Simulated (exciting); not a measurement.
# X-ray absorption near the Zn K edge of ZnS from the Bethe–Salpeter equation

ZnS (space group F4̄3m, No. 216), with a = 5.404 Å. The absorbing Zn atom has four S at 2.34 Å as nearest neighbours. The all-electron program exciting solved the Bethe–Salpeter equation for the Zn K edge on PBE bands, with 16 empty bands on 5 × 5 × 5 k-points and a Lorentzian half width of 0.83 eV. One curve leaves out the interaction between the excited electron and the core hole.

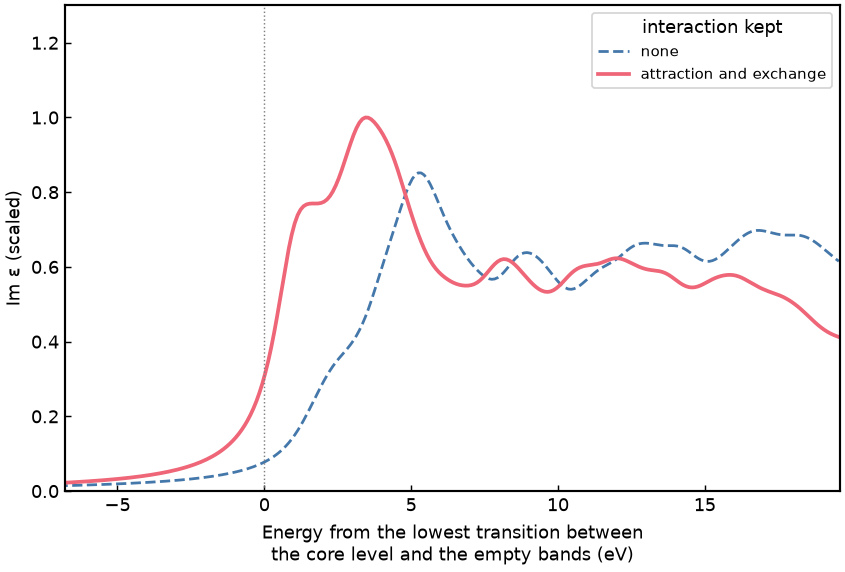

In the range drawn the curve without any interaction is highest at 5.3 eV, the one with the full interaction at 3.5 eV. Of the absorption drawn, the part below 3 eV rises from 8 to 20 %: the attraction between the electron and the hole moves weight down. The first bright line lies 0.8 eV above the plot's zero. On 125 k-points such energies aren't converged. Leaving out the exchange part of the interaction changes the curve by at most 1 % of its height. Fine structure above the first lines is partly a ripple of the mesh.

Unless a measurement is named, the values are calculated.

Wall times in the study that this comes from, which may hold more runs than are used here (exciting, PBE, LAPW, ZnS, 2 atoms, k-mesh 5×5×5), on shared hosts:

| run | empty bands | hardware | runs | wall time |
| --- | --- | --- | --- | --- |
| SCF | – | 2 MPI ranks of Arm Neoverse V1 | 2 | 15 to 20 s each |
| core-level BSE | 16 | 2 MPI ranks of Arm Neoverse V1 | 1 | 22 min |
| independent-particle core spectrum, from stored matrix elements | 16 | 2 threads of Arm Neoverse V1 | 1 | 1.5 s |
| core-level BSE without exchange, from stored matrix elements | 16 | 2 threads of Arm Neoverse V1 | 1 | 52 s |

Each time is that of one step. Some steps read the files of earlier runs, which need not all be listed here.
